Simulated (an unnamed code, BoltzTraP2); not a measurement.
# Strain and the band edges of InP

Wanted: volume and shear deformation potentials of InP, with elastic constants from the same runs. The cell was relaxed beforehand at this level; its volume lies 3.9 % under that of the starting entry.

Main program and level: unnamed code; DFT LDA, scalar-relativistic, plane waves, PAW.

### 1. Starting point

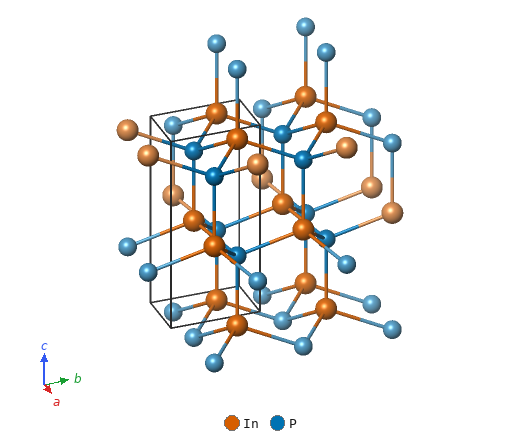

The starting structure, seen slightly off an axis (indium orange, phosphorus blue). 2×2×1 cells are drawn. Some periodic images of atoms are drawn too.

### 2. Tight relaxation

The runs that follow take small differences, which need a base closer to rest than an ordinary relaxation gives.

Contents of input.yaml:

```yaml
crystal:
  lattice:
    - [4.1110284962, -2.847e-07, 0.0]
    - [-2.0555140015, 3.5602552558, 0.0]
    - [0.0, 0.0, 6.7545190589]
  atoms:
    - { symbol: In, position: [0.6666666667, 0.3333333333, 0.5003283693] }
    - { symbol: In, position: [0.3333333333, 0.6666666667, 0.0003283693] }
    - { symbol: P, position: [0.6666666667, 0.3333333333, 0.8746726307] }
    - { symbol: P, position: [0.3333333333, 0.6666666667, 0.3746726307] }
kpoints:
  mp_grid: { grid: [12, 12, 6] }
hamiltonian:
  xc: lda
scf:
  occupations: { method: fixed }
output:
  forces: true
  stress: true
  eigenvalues: true
relax:
  adjacent_minimum: "off"
  f_tol: 0.001
  max_steps: 60
  cell: { stress_tol: 0.01 }
```

Command:

```sh
$ dft run input.yaml --threads 2 --pin off --max-ram 5120MiB --backend cpu --events-out ev --progress --plain --runs-dir out
```

Numbers of over 12 decimals in the logs are rounded to 6 here.

What it wrote:

```text
Engine: dft, x86_64-unknown-linux-gnu
Pseudopotentials: kind: paw
Pseudopotential: In, paw, valence charge 13, recommended cutoff 420 eV (normal), In.paw
Pseudopotential: P, paw, valence charge 5, recommended cutoff 420 eV (normal), P.paw
Functional definition: SPW92
  exchange = slater_x
  correlation = pw_c
Crystal: 4 atoms, lattice volume = 98.861 Å³
Basis set: ecut = 420 eV, 1919 PW (Γ)
[...]
cell:  # Å, volume = 98.8612 Å³
    - [4.111028, -2.8472457608409523e-7, 0.0]
    - [-2.055514, 3.560255, 0.0]
    - [0.0, 0.0, 6.7545190589]
  atoms:
    - { symbol: In, position: [0.666667, 0.333333, 0.500328] }
    - { symbol: In, position: [0.333333, 0.666667, 0.0003283693] }
    - { symbol: P, position: [0.666667, 0.333333, 0.874673] }
    - { symbol: P, position: [0.333333, 0.666667, 0.374673] }
[key lines of the parts left out:]
SCF converged after 6 iterations
Free energy (F): -12367.084041 eV
Fermi energy:    7.022176 eV
P = ⅓ Tr σ = -0.0048 GPa (-0.048 kbar)
```

It took 13 s on 2 threads of AMD EPYC 7B13 (Zen 3), shared host; peak memory 0.49 GiB.

Little changed from the start: no atom moved by 0.005 Å and no cell edge by 0.1 %.

Numbers from this step:

| Item | Value |
| --- | --- |
| free energy | -12367.0840 eV |
| pressure | -0.004844 GPa |
| energy per atom | -3091.7710 eV |
| volume per atom | 24.72 Å³ |
| VBM k | 0, 0, 0 |
| CBM k | 0, 0, 0 |
| gap on the ground-state mesh | 0.6414 eV |
| direct gap on the ground-state mesh | 0.6414 eV |

### 3. Curvature at the band edges

Central differences along 13 directions give the curvature at each extremum. Two step lengths are used, which the caption names.

input.yaml, the sections that differ from step 2:

```yaml
scf:
  occupations: { method: gaussian, width: 0.01 }
  n_extra_bands: 10
output:
  eigenvalues: true
  eigenstates:
    kpoints:
      - [0.0, 0.0, 0.0]
      - [0.005234324, -0.002617162, 0.0]
      - [0.0, 0.004533058, 0.0]
      - [0.0, 0.0, 0.008600121]
      - [0.003701226, 0.001354743, 0.0]
      - [0.003701226, -0.005055969, 0.0]
      - [0.003701226, -0.001850613, 0.006081204]
      - [0.003701226, -0.001850613, -0.006081204]
      [... 151 more points cut here ...]
checkpoint:
  read: start.run
  write: ck
  compress: false
  write_wavefunctions: false
  write_every: 100000
# crystal, kpoints, hamiltonian: as in step 2
# relax: removed
```

What it wrote:

```text
[...]
Crystal: 4 atoms, lattice volume = 98.861 Å³
Basis set: ecut = 420 eV, 1919 PW (Γ)
Bands: 28, of which v1, the nominal top of the filled ones, is band 18 counted from 1 (17 counted from 0)
Symmetry: 12 space group operations
[...]
k-points: 76 of 864 (time reversal used)
[...]
--- Band table (eV; the first three rows and the last of 76) ---
  k-point 0: bands = [... 14 lower, 5.9405, 6.8992, 7.0222, 7.0222, 7.6636, 8.1217, 10.8402, 10.8402, ... 6 higher]
  k-point 1: bands = [... 14 lower, 6.0005, 6.0005, 6.9324, 6.9324, 8.1942, 8.4271, 10.9149, 10.9149, ... 6 higher]
  k-point 2: bands = [... 14 lower, 6.1713, 6.1713, 6.7040, 6.7040, 8.4049, 8.8962, 11.1301, 11.1301, ... 6 higher]
  k-point 75: bands = [... 14 lower, 3.5959, 3.5959, 5.4805, 5.4805, 9.4384, 9.4384, 11.5217, 11.5217, ... 6 higher]
[key lines of the parts left out:]
SCF converged after 2 iterations
Free energy (F): -12367.084041 eV
Fermi energy:    7.342927 eV
```

It took 17 s on 2 threads; peak memory 0.53 GiB; 34 s of CPU time.

Numbers from this step:

- gap: 0.6414 eV
- least direct gap at the extrema: 0.6414 eV

Principal masses from central differences at 0.008 and 0.03 1/Å; none where several bands meet, where no mass tensor could be fitted or where the gap at the point is too small for a parabola. Band extrema:

| band | point | k1 | k2 | k3 | valleys in the zone | degeneracy | E - E_VBM (eV) | direct gap there (eV) | m1 (m_e) | m2 (m_e) | m3 (m_e) | DOS mass of one valley (m_e) | conductivity mass (m_e) | non-parabolicity (1/eV) |
| --- | --- | --- | --- | --- | --- | --- | --- | --- | --- | --- | --- | --- | --- | --- |
| conduction | Γ | 0 | 0 | 0 | 1 | 1 | 0.6414 | 0.6414 | 0.0499 | 0.0549 | 0.0549 | 0.0532 | 0.0531 | 1.5 |
| conduction | (0,-0.5,0.37) | 0 | -0.5 | 0.371 | 6 | 1 | 1.398 | 2.971 | 0.212 | 0.22 | 3.32 | 0.537 | 0.314 | - |
| valence | Γ | 0 | 0 | 0 | 1 | 2 | 0 | 0.6414 | - | - | - | - | - | - |

The refined gap is 0.641 eV, within a few meV of the value on the ground-state mesh.

### 4. Strained cell: uniform, +0.5 %

Uniform scaling of the cell gives the volume potentials and the stiffness against it.

The cell differs from the one that the last finished run ended in (a 4.111 → 4.132 Å, b 4.111 → 4.132 Å, c 6.755 → 6.788 Å).

Contents of input.yaml:

```yaml
crystal:
  lattice:
    - [4.1315836387, -2.861e-07, 0.0]
    - [-2.0657915715, 3.5780565321, 0.0]
    - [0.0, 0.0, 6.7882916542]
  atoms:
    - { symbol: In, position: [0.6666666667, 0.3333333333, 0.5003283693] }
    - { symbol: In, position: [0.3333333333, 0.6666666667, 0.0003283693] }
    - { symbol: P, position: [0.6666666667, 0.3333333333, 0.8746726307] }
    - { symbol: P, position: [0.3333333333, 0.6666666667, 0.3746726307] }
kpoints:
  mp_grid: { grid: [6, 6, 4] }
hamiltonian:
  xc: lda
scf:
  occupations: { method: gaussian, width: 0.01 }
  n_extra_bands: 8
output:
  forces: true
  stress: true
  eigenvalues: true
  eigenstates: { kpoints: [[0.0, 0.0, 0.0], [0.0, 0.0, 0.0]] }
  write_potential: true
  volumetric_format: npy
relax:
  adjacent_minimum: "off"
  f_tol: 0.002
  max_steps: 30
```

What it wrote:

```text
[...]
--- Relaxed structure (2 steps of the walk, 2 accepted, 0 SCFs on fresh bases) ---
  F+E_penalty+E_count = -12367.06407956 eV   max|allowed force component| = 8.311e-4 eV/Å
  atoms:
    - { symbol: In, position: [0.666667, 0.333333, 0.500328] }
    - { symbol: In, position: [0.333333, 0.666667, 0.0003283693] }
    - { symbol: P, position: [0.666667, 0.333333, 0.874673] }
    - { symbol: P, position: [0.333333, 0.666667, 0.3746726307] }
[key lines of the parts left out:]
SCF converged after 3 iterations
Free energy (F): -12367.064080 eV
Fermi energy:    7.111573 eV
P = ⅓ Tr σ = -1.0384 GPa (-10.384 kbar)
```

Wall time 4 s (2 threads); peak memory 0.4 GiB; 7.7 s of CPU time.

Hardly anything moved in the relaxation; the energy changed by under 0.2 meV an atom.

From the run's Fermi level; bands 1 to 18 are filled. Levels at the listed points:

| k1 | k2 | k3 | band 16 (eV) | band 17 (eV) | band 18 (eV) | band 19 (eV) | band 20 (eV) | band 21 (eV) |
| --- | --- | --- | --- | --- | --- | --- | --- | --- |
| 0 | 0 | 0 | -0.3995 | -0.2777 | -0.2777 | 0.2776 | 0.7864 | 3.538 |
| 0 | 0 | 0 | -0.3995 | -0.2777 | -0.2777 | 0.2776 | 0.7864 | 3.538 |

The pressure is -1.04 GPa.

### 5. Strained cell: uniform, -0.5 %

The same strain reversed: the difference of the two runs gives the linear term.

The cell differs from the one that the last finished run ended in (a 4.132 → 4.090 Å, b 4.132 → 4.090 Å, c 6.788 → 6.721 Å).

input.yaml: that of step 4 with these lines changed.

```diff
@@ -2,5 +2,5 @@
   lattice:
-    - [4.1315836387, -2.861e-07, 0.0]
-    - [-2.0657915715, 3.5780565321, 0.0]
-    - [0.0, 0.0, 6.7882916542]
+    - [4.0904733538, -2.833e-07, 0.0]
+    - [-2.0452364315, 3.5424539795, 0.0]
+    - [0.0, 0.0, 6.7207464636]
   atoms:
```

What it wrote:

```text
[...]
Crystal: 4 atoms, lattice volume = 97.386 Å³
Basis set: ecut = 420 eV, 1919 PW (Γ)
Bands: 26, of which v1, the nominal top of the filled ones, is band 18 counted from 1 (17 counted from 0)
Symmetry: 12 space group operations
[...]
k-points: 21 of 144 (time reversal used)
[...]
--- Relaxed structure (2 steps of the walk, 2 accepted, 0 SCFs on fresh bases) ---
  F+E_penalty+E_count = -12367.06405877 eV   max|allowed force component| = 3.607e-4 eV/Å
  atoms:
    - { symbol: In, position: [0.666667, 0.333333, 0.500392] }
    - { symbol: In, position: [0.333333, 0.666667, 0.000392471] }
    - { symbol: P, position: [0.666667, 0.333333, 0.874609] }
    - { symbol: P, position: [0.333333, 0.666667, 0.374609] }
[key lines of the parts left out:]
SCF converged after 4 iterations
Free energy (F): -12367.064059 eV
Fermi energy:    7.586333 eV
P = ⅓ Tr σ = 1.0971 GPa (10.971 kbar)
```

Wall time 4.1 s (2 threads); peak memory 0.41 GiB; 7.8 s of CPU time.

No atom moved by 0.005 Å in the relaxation.

From the run's Fermi level; bands 1 to 18 are filled. Levels at the listed points:

| k1 | k2 | k3 | band 16 (eV) | band 17 (eV) | band 18 (eV) | band 19 (eV) | band 20 (eV) | band 21 (eV) |
| --- | --- | --- | --- | --- | --- | --- | --- | --- |
| 0 | 0 | 0 | -0.4904 | -0.3612 | -0.3612 | 0.3611 | 0.7661 | 3.449 |
| 0 | 0 | 0 | -0.4904 | -0.3612 | -0.3612 | 0.3611 | 0.7661 | 3.449 |

The pressure is 1.10 GPa.

### 6. Strained cell: along x, +0.5 %

A stretch along x gives the potentials and stresses for that axis.

The cell differs from the one that the last finished run ended in (a 4.090 → 4.132 Å, b 4.090 → 4.116 Å, c 6.721 → 6.755 Å).

input.yaml: that of step 5 with these lines changed.

```diff
@@ -2,5 +2,5 @@
   lattice:
-    - [4.0904733538, -2.833e-07, 0.0]
-    - [-2.0452364315, 3.5424539795, 0.0]
-    - [0.0, 0.0, 6.7207464636]
+    - [4.1315836387, -2.847e-07, 0.0]
+    - [-2.0657915715, 3.5602552558, 0.0]
+    - [0.0, 0.0, 6.7545190589]
   atoms:
```

What it wrote:

```text
[...]
--- Relaxed structure (3 steps of the walk, 3 accepted, 0 SCFs on fresh bases) ---
  F+E_penalty+E_count = -12367.06817322 eV   max|allowed force component| = 1.302e-3 eV/Å
  atoms:
    - { symbol: In, position: [0.666605, 0.333211, 0.500136] }
    - { symbol: In, position: [0.333395, 0.666789, 0.000135874] }
    - { symbol: P, position: [0.667378, 0.334757, 0.874865] }
    - { symbol: P, position: [0.332622, 0.665243, 0.374865] }
[key lines of the parts left out:]
SCF converged after 2 iterations
Free energy (F): -12367.068173 eV
Fermi energy:    7.273957 eV
P = ⅓ Tr σ = -0.3583 GPa (-3.583 kbar)
```

The job ended after 9.7 s (2 threads; peak memory 0.44 GiB; 19 s of CPU time).

Relaxation path:

| step | energy less that of the first step (eV) | largest force component (eV/Å) |
| --- | --- | --- |
| 1 | 0.0000 | 0.0394 |
| 2 | -0.0002 | 0.0013 |
| 3 | -0.0002 | 0.0013 |

The run keeps the 4 symmetry operations that it works with, so distortions that break them were not tested.

The relaxed structure:

```xyz
4
Lattice="4.1316 0.0000 0.0000 -2.0658 3.5603 0.0000 0.0000 0.0000 6.7545" Properties=species:S:1:pos:R:3 pbc="T T T"
In    2.0658    1.1863    3.3782
In    0.0000    2.3739    0.0009
P     2.0658    1.1918    5.9093
P     0.0000    2.3684    2.5320
```

From the run's Fermi level; bands 1 to 18 are filled. Levels at the listed points:

| k1 | k2 | k3 | band 16 (eV) | band 17 (eV) | band 18 (eV) | band 19 (eV) | band 20 (eV) | band 21 (eV) |
| --- | --- | --- | --- | --- | --- | --- | --- | --- |
| 0 | 0 | 0 | -0.4252 | -0.3301 | -0.3028 | 0.3028 | 0.7484 | 3.474 |
| 0 | 0 | 0 | -0.4252 | -0.3301 | -0.3028 | 0.3028 | 0.7484 | 3.474 |

From the first step to the last the energy fell by 0.000 eV, and the largest move was 0.005 Å (P3 and 1 other atom alike).

### 7. Strained cell: along x, -0.5 %

The opposite sign, so that central differences cancel the even orders.

The cell differs from the one that the last finished run ended in (a 4.132 → 4.090 Å, b 4.116 → 4.106 Å, γ 120.1 → 119.9°).

input.yaml: that of step 6 with these lines changed.

```diff
@@ -2,4 +2,4 @@
   lattice:
-    - [4.1315836387, -2.847e-07, 0.0]
-    - [-2.0657915715, 3.5602552558, 0.0]
+    - [4.0904733538, -2.847e-07, 0.0]
+    - [-2.0452364315, 3.5602552558, 0.0]
     - [0.0, 0.0, 6.7545190589]
```

What it wrote:

```text
[...]
Crystal: 4 atoms, lattice volume = 98.367 Å³
Basis set: ecut = 420 eV, 1919 PW (Γ)
Bands: 26, of which v1, the nominal top of the filled ones, is band 18 counted from 1 (17 counted from 0)
Symmetry: 4 space group operations
[...]
k-points: 39 of 144 (time reversal used)
[...]
--- Relaxed structure (3 steps of the walk, 3 accepted, 0 SCFs on fresh bases) ---
  F+E_penalty+E_count = -12367.06801192 eV   max|allowed force component| = 1.101e-3 eV/Å
  atoms:
    - { symbol: In, position: [0.666725, 0.333449, 0.500581] }
    - { symbol: In, position: [0.333275, 0.666551, 0.000580706] }
    - { symbol: P, position: [0.665955, 0.331910, 0.874420] }
    - { symbol: P, position: [0.334045, 0.668090, 0.374420] }
[key lines of the parts left out:]
SCF converged after 2 iterations
Free energy (F): -12367.068012 eV
Fermi energy:    7.433547 eV
P = ⅓ Tr σ = 0.3462 GPa (3.462 kbar)
```

Run time: 9.8 s. Hardware: 2 threads; peak memory 0.44 GiB.

The steps of the relaxation:

| step | energy less that of the first step (eV) | largest force component (eV/Å) |
| --- | --- | --- |
| 1 | 0.0000 | 0.0413 |
| 2 | -0.0003 | 0.0011 |
| 3 | -0.0003 | 0.0011 |

Forces are held to the 4 operations that the run works with; a distortion that breaks them can't arise in this run.

Final coordinates:

```xyz
4
Lattice="4.0905 0.0000 0.0000 -2.0452 3.5603 0.0000 0.0000 0.0000 6.7545" Properties=species:S:1:pos:R:3 pbc="T T T"
In    2.0452    1.1872    3.3812
In    0.0000    2.3731    0.0039
P     2.0452    1.1817    5.9063
P     0.0000    2.3786    2.5290
```

From the run's Fermi level; bands 1 to 18 are filled. Levels at the listed points:

| k1 | k2 | k3 | band 16 (eV) | band 17 (eV) | band 18 (eV) | band 19 (eV) | band 20 (eV) | band 21 (eV) |
| --- | --- | --- | --- | --- | --- | --- | --- | --- |
| 0 | 0 | 0 | -0.478 | -0.3499 | -0.3215 | 0.3215 | 0.7902 | 3.464 |
| 0 | 0 | 0 | -0.478 | -0.3499 | -0.3215 | 0.3215 | 0.7902 | 3.464 |

(Continued in part 2 of 2.)

[Launcher and loader lines and one remark on files are left out of these logs.]

[Logs are printed without paths, hosts, clocks, repeated set-up lines and the standing remarks that a program may print on its own settings, such as how far it seeks lower states.]

[Hosts, paths, dates, database ids (printed as entryN), source tags and the programs' standing remarks are cut or masked in the printed files.]
